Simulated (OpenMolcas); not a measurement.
**Multiconfigurational calculation for Cu²⁺**

Cu²⁺, among 4 point charges of −1.5 e at 1.79 Å, tetrahedron (Td), whose field is part of the energies. Computed at this level: state-averaged SS-CASPT2, IPEA shift 0.25, imaginary shift 0.1 hartree, closed shells 3s 3p correlated, active space 9 electrons in the shell 3d, basis ANO-RCC-VDZP, DKH2 scalar Hamiltonian, spin-orbit coupling by RASSI with atomic mean-field integrals (OpenMolcas).

**Input file**
```
&GATEWAY
Coord
1

Cu 0.0 0.0 0.0
Basis=ANO-RCC-VDZP
Group=NoSym
NoMove
AngMom=0.0 0.0 0.0
AMFI
XField
4 Angstrom 0
1.033457 1.033457 1.033457 -1.500000
1.033457 -1.033457 -1.033457 -1.500000
-1.033457 1.033457 -1.033457 -1.500000
-1.033457 -1.033457 1.033457 -1.500000
&SEWARD
&RASSCF
FileOrb=start.orb
Symmetry=1
Spin=2
nActEl=9 0 0
Inactive=9
Ras2=5
CIRoot=5 5 1
SDav=5
CIMx=300
Iter=120 100
PrWF=0.3
OrbListing=Nothing
MaxOrb=0
>>> COPY $Project.JobIph JOB001
&RASSI
NrOfJobIphs=1 5
1 2 3 4 5
IphNames
JOB001
EJob
SpinOrbit
DIPRint=1.0
SOCoupling=1000.0
Subsets=2
Property=9
'ANGMOM' 1 'ANGMOM' 2 'ANGMOM' 3 'MLTPL  1' 1 'MLTPL  1' 2 'MLTPL  1' 3
'AMFI' 1 'AMFI' 2 'AMFI' 3
SOProperty=3
'ANGMOM' 1 'ANGMOM' 2 'ANGMOM' 3
>>> COPY JOB001 $Project.JobIph
&CASPT2
Multistate=5 1 2 3 4 5
NoMult
Frozen=5
IPEA=0.25
Imaginary=0.1
MaxIter=60
WThr=0.0 0.3 0.05
PrWF=0.5
NoMix
```

The file start.orb holds starting orbitals from an earlier step. A driver script formed the levels outside the program, from RASSI's spin-orbit matrix and the CASPT2 energies (for multi-state variants, the effective Hamiltonian), averaged over the components of each term or state. The log and the time are those of the CASPT2 step.

Hardware: 1 thread of Arm Neoverse V2, 24 GiB of memory available, shared host.

Launched with:
```bash
OMP_NUM_THREADS=1 MOLCAS_MEM=1689 MOLCAS_PROJECT=a pymolcas a.inp > a.log  # once for each step of the input, in one work folder
```

**The program's output (extracts)**
```
--- CASPT2 ---
Orbital specifications:
      -----------------------

      Symmetry species                           1
                                                 a
      Frozen orbitals                            5
      Inactive orbitals                          4
      Active orbitals                            5
      Secondary orbitals                        20
      Deleted orbitals                           0
      Number of basis functions                 34
Type of calculation                        SS-CASPT2
      Fock operator                              state-specific
      IPEA shift                                 0.25
      Real shift                                 0.00
      Imaginary shift                            0.10
      The input orbitals will be transformed to quasi-canonical
Reference energy:       -1655.7730022881
      E2 (Non-variational):      -0.5298345542
      Shift correction:          -0.0001281823
      E2 (Variational):          -0.5299627365
      Total energy:           -1656.3029650246
      Residual norm:              0.0000000612
      Reference weight:           0.93059
      Contributions to the CASPT2 correlation energy
      Active & Virtual Only:         -0.3045838537
      One Inactive Excited:          -0.1756376737
      Two Inactive Excited:          -0.0496130267
Reference energy:       -1655.7730022881
      E2 (Non-variational):      -0.5297778508
      Shift correction:          -0.0001283442
      E2 (Variational):          -0.5299061951
      Total energy:           -1656.3029084832
      Residual norm:              0.0000000639
      Reference weight:           0.93059
      Contributions to the CASPT2 correlation energy
      Active & Virtual Only:         -0.3045846787
      One Inactive Excited:          -0.1755918165
      Two Inactive Excited:          -0.0496013556
::    CASPT2 Root  1     Total energy:  -1656.30296502
::    CASPT2 Root  2     Total energy:  -1656.30290848
::    CASPT2 Root  3     Total energy:  -1656.30296678
::    CASPT2 Root  4     Total energy:  -1656.29493370
::    CASPT2 Root  5     Total energy:  -1656.29493585
```

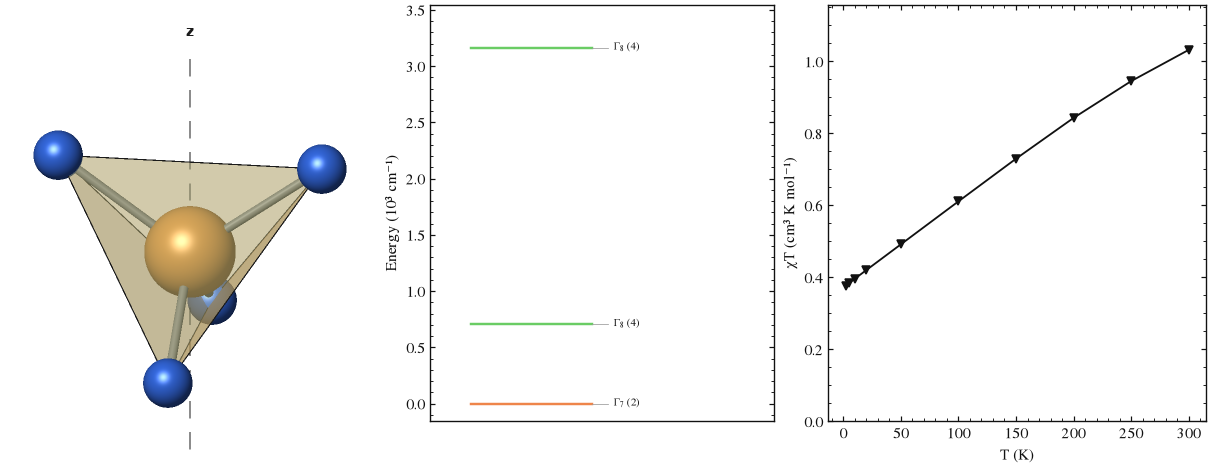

**Figure 1.** Cu²⁺ (3d⁹) among 4 point charges of −1.5 e at 1.79 Å, arranged as: tetrahedron (Td), with its levels and susceptibility. Labels give the representation in O, Td, D4 or D3 as the site allows (double group for half-integer spin) where it could be assigned and, in brackets, the degeneracy; spin-free states, where drawn, share the zero of the spin-orbit levels. Powder susceptibility by Van Vleck's formula. The ground level is Γ₇, a Kramers doublet, 100 % from states of spin multiplicity 2. Its principal g values are 1.99, 1.99 and 1.99, isotropic. The next level lies at 707 cm⁻¹ (Γ₈). χT is 0.377 cm³ K mol⁻¹ at 2 K and 1.03 at 300 K, an effective moment of 2.87 μB.

**Key numbers**

- outcome: converged
- energy of the lowest spin-free term: −1656.30295 hartree
- energy of the lowest spin-orbit level: −1656.30680 hartree
- CASPT2 correlation energy: −0.5299 hartree
- largest spread among components of a term: 12.8 cm⁻¹
- lowest reference weight: 0.931

**Notes**

Caveats: point charges lack covalency, field too small at true ligand charges.

Cost: the OpenMolcas run behind this needed 0.46 s of wall time on one thread of Arm Neoverse V2. The machine was shared with other jobs.
